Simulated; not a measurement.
# GaP and GaAs side by side

GaP and GaAs in one structure type (F4̄3m), both from a PBEsol calculation with spin–orbit coupling by the program. They differ in one element alone, P and As, which stand in one column of the periodic table. Each panel has its zero at its own valence-band top.

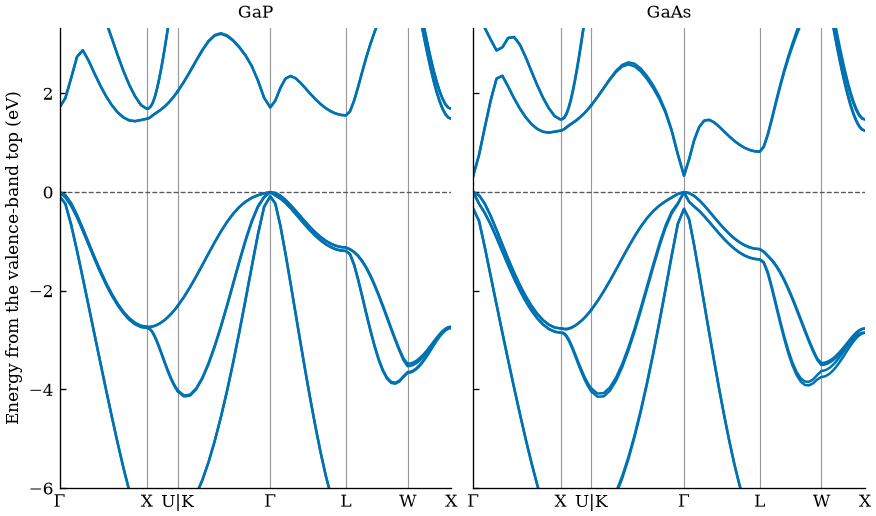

```
compound  a (Å)  gap on the path (eV)      kind  valence top                               conduction bottom
     GaP   5.45                  1.44  indirect            Γ  between X and Γ (about 13 % of the way from X)
    GaAs   5.65                  0.33    direct            Γ                                               Γ
```

From GaP to GaAs the gap falls, from 1.44 to 0.33 eV. GaP is indirect and GaAs is direct. Spin–orbit coupling is included.

Wall times of the underlying runs (SCF, bands and DOS, PBEsol, spin-orbit, 2 atoms, cutoff 420 eV), on shared hosts:

| formula | k-mesh | dense mesh | hardware | wall time |
| --- | --- | --- | --- | --- |
| GaP | 10×10×10 | 16×16×16 | 2 threads of Arm Neoverse V2 | 36 s |
| GaAs | 12×12×12 | 20×20×20 | 2 threads of AMD EPYC 7R43 (Zen 3) | 73 s |
